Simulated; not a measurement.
# Mg on the Si site in SiO₂: how the atoms around it move

Mg on the Si site in SiO₂, a crystal with space group P3₁21: neutral, in a supercell of 72 atoms. The atoms were relaxed with r²SCAN.

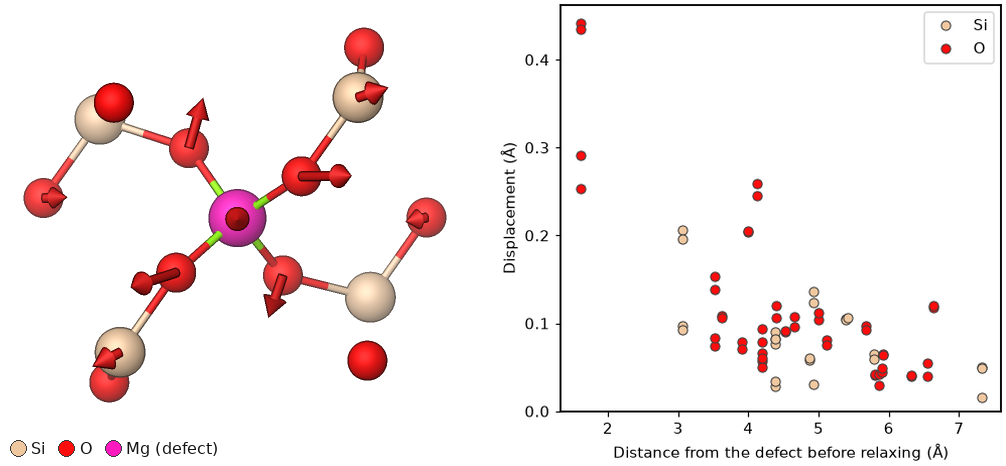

Left: the surroundings of the defect before relaxing, with arrows 3 times as long as the displacements. Right: how far each other atom moves.

The nearest neighbours of the Mg atom are four O. Their distance from it grows from 1.61 to 1.89 Å on average. Mg itself leaves the site's centre by 0.22 Å. The largest displacement of another atom is 0.44 Å; beyond 4.9 Å, half the shortest distance between a defect and its periodic image, no atom moves by more than 0.13 Å.

The run (relaxation of atoms, r2SCAN, MgSi23O48, 72 atoms, k-mesh 1×1×1, cutoff 500 eV) took 2 min on 8 threads of Intel Xeon Platinum 8223CL at 3.00GHz (Skylake/Cascade Lake), shared host.
